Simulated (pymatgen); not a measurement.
# Neutron powder lines of Ta₂Mn₄O₉

Ta₂Mn₄O₉, trigonal, space group P3̄c1 (No. 165), a = 5.294 Å and c = 14.345 Å (computed by DFT). The neutron powder pattern was calculated from the crystal structure from 0° to 65° for neutrons of 1.909 Å (kinematic theory, the nuclei alone scatter, the atoms at rest). Lines under 0.5 % of the strongest are left out.

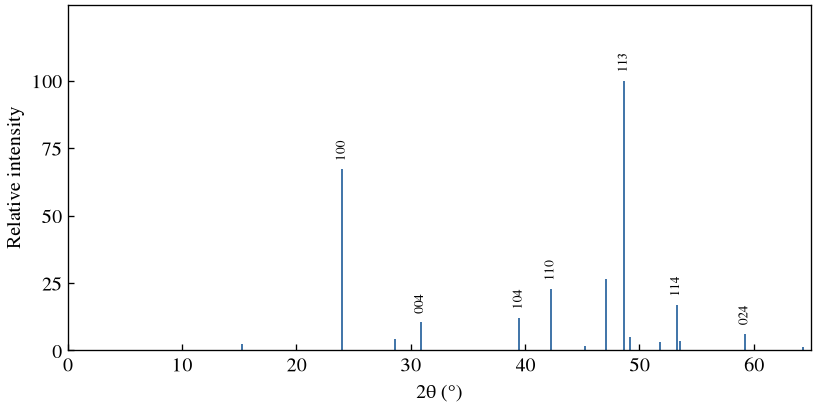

The highest line, (113), stands at 2θ = 48.68° (d = 2.316 Å). The next strongest, (100) at 24.03°, reaches 67 % of it. Towards low angles the pattern ends with (002) at 15.29°, from planes 7.172 Å apart. The lines (004) and (006) are orders of reflection by the same planes, stacked along the long c axis.

The nine strongest lines:

| 2θ (°) | d (Å) | hkl | planes | relative intensity |
| --- | --- | --- | --- | --- |
| 24.03 | 4.585 | 100 | 6 | 67 |
| 30.87 | 3.586 | 004 | 2 | 10 |
| 39.50 | 2.825 | 104 | 12 | 12 |
| 42.27 | 2.647 | 110 | 6 | 23 |
| 47.06 | 2.391 | 006 | 2 | 27 |
| 48.68 | 2.316 | 113 | 12 | 100 |
| 49.21 | 2.292 | 200 | 6 | 5 |
| 53.25 | 2.130 | 114 | 12 | 17 |
| 59.23 | 1.931 | 024 | 12 | 6 |

Run time: 1.8 s on 1 thread of Arm Neoverse V2, shared host (pymatgen, neutron powder pattern, Ta2Mn4O9).
